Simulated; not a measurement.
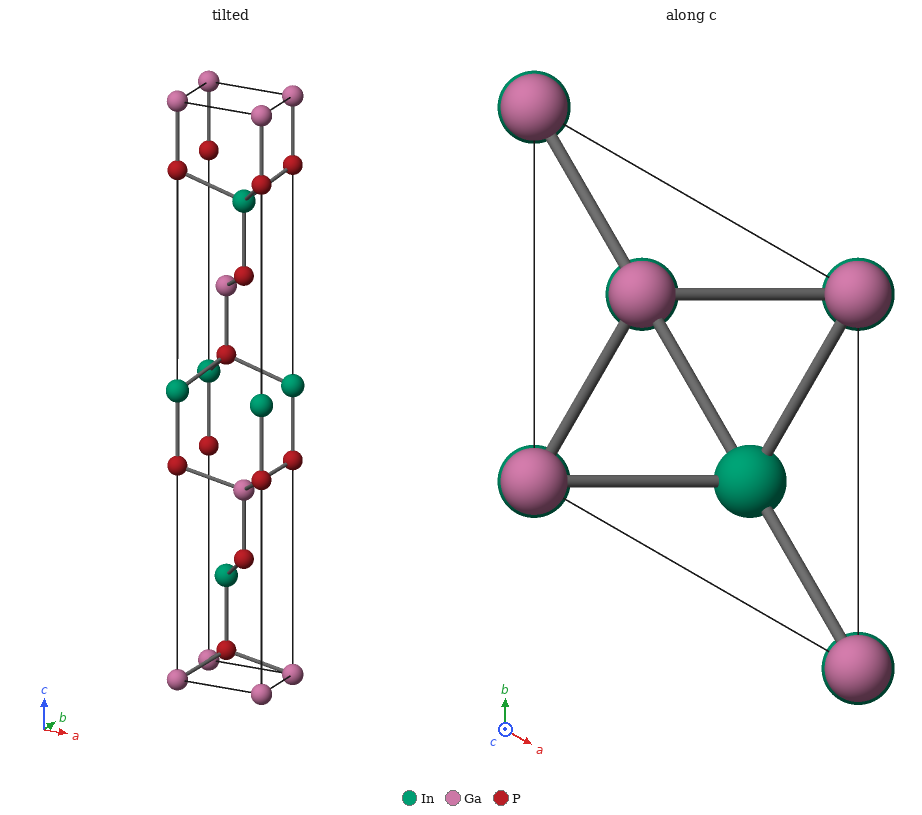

Drawn in the ball-and-stick manner and seen slightly off an axis and along the c axis. One conventional unit cell is framed, with atoms on its boundary repeated. Cell: a = 3.964 Å, b = 3.964 Å, c = 19.515 Å, α = 90.00°, β = 90.00°, γ = 120.00°.

Describe the arrangement of the atoms.

- It has the composition InGaP$_{2}$.
- It belongs to space group R3m (No. 160) and has a rhombohedral (trigonal R) lattice.
- In the cell are 3 In, 3 Ga, 6 P, which makes 3 formula units.
- Each In atom has four P in a tetrahedral arrangement at about 2.5 Å around it. Each Ga has four P in a tetrahedral arrangement at about 2.3 to 2.4 Å. P takes two kinds of site: 3a with three In and one Ga in a distorted tetrahedral arrangement (about 2.5 Å to In, 2.3 Å to Ga); 3a with three Ga and one In in a tetrahedral arrangement (about 2.4 Å to Ga, 2.5 Å to In).
- The bonds build a three-dimensional framework.

The initial geometry was a structure listed in the Materials Project. Earlier steps of the study may have refined or changed the cell and positions. It was set up as input for a calculation with the program.

Time and hardware: the LDA phonon run behind this was stopped at its time limit after 37 min of wall time on 2 threads of Arm Neoverse V1, with a peak memory of 4.9 GiB. Launch command: `dft run input.yaml --threads 2 --pin off --max-ram 6144MiB --backend cpu --events-out ev --progress --plain --runs-dir out`. The host was shared, so the time is rough. The program was a development build.
